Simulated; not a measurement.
# Structure of Zr₂Au

Zr₂Au in the tetragonal space group I4/mmm, with a = 3.298 Å and c = 11.659 Å. This is the relaxed structure, by r²SCAN.

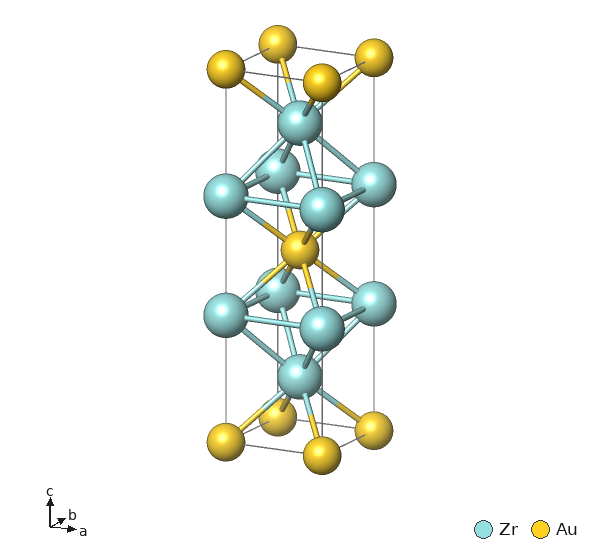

An atom on a face belongs half to this cell, one on an edge a quarter and one at a corner an eighth, since the neighbouring cells share it. That gives:

| element | place | drawn | share of each | atoms |
| --- | --- | --- | --- | --- |
| Zr | on an edge | 8 | 1/4 | 2 |
| Zr | inside | 2 | 1 | 2 |
| Au | at a corner | 8 | 1/8 | 1 |
| Au | inside | 1 | 1 | 1 |

So the cell holds 4 Zr and 2 Au, which is two formula units of Zr₂Au.

Its volume is 126.82 Å³ and the atoms in it weigh 758.83 u, so the density is 758.83 × 1.6605 / 126.82 = 9.94 g/cm³.

The run says nothing on whether this crystal structure is the stable one.

Run time: 58 s on 4 threads of Arm Neoverse V2, shared host (cell relaxation, r2SCAN, Zr2Au, 3 atoms, k-mesh 16×16×16, cutoff 500 eV).
